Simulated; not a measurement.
# AgBr: how pressure changes the gap

AgBr (space group Fm3̄m, No. 225); a = 5.584 Å. The cell was relaxed at a row of set volumes; bands by the unnamed code with LDA.

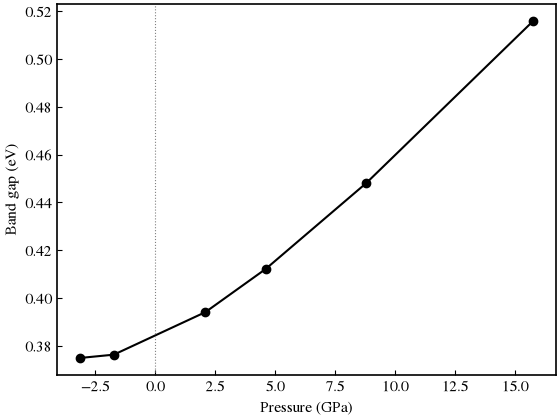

Near zero pressure the gap widens by about 5 meV/GPa. At 15.8 GPa it has come to 0.52 eV. Negative pressure stands for a crystal that is stretched. The gap itself is probably too small, as LDA gaps mostly are. Spin–orbit coupling is left out.

Unless a measurement is named, the values are calculated.

Wall times in the study that this comes from, which may hold more runs than are used here (unnamed code, LDA, AgBr, 2 atoms, cutoff 420 eV), all on 4 threads of Arm Neoverse V1, shared host:

| run | k-mesh | dense mesh | runs | wall time |
| --- | --- | --- | --- | --- |
| SCF | 6×6×6 | – | 1 | 0.45 s |
| cell relaxation | 10×10×10 | – | 2 | 2.5 to 3.5 s each |
| SCF | 10×10×10 | – | 6 | 0.73 to 0.98 s each |
| SCF, dense-mesh levels and bands, from a saved state | 10×10×10 | 14×14×14 | 2 | 1.8 s each |
| SCF and states at listed k-points, from a saved state | 10×10×10 | – | 6 | 1.9 to 2 s each |
| SCF, dense-mesh levels and bands, from a saved state | 10×10×10 | 16×16×16 | 4 | 1.9 to 2 s each |
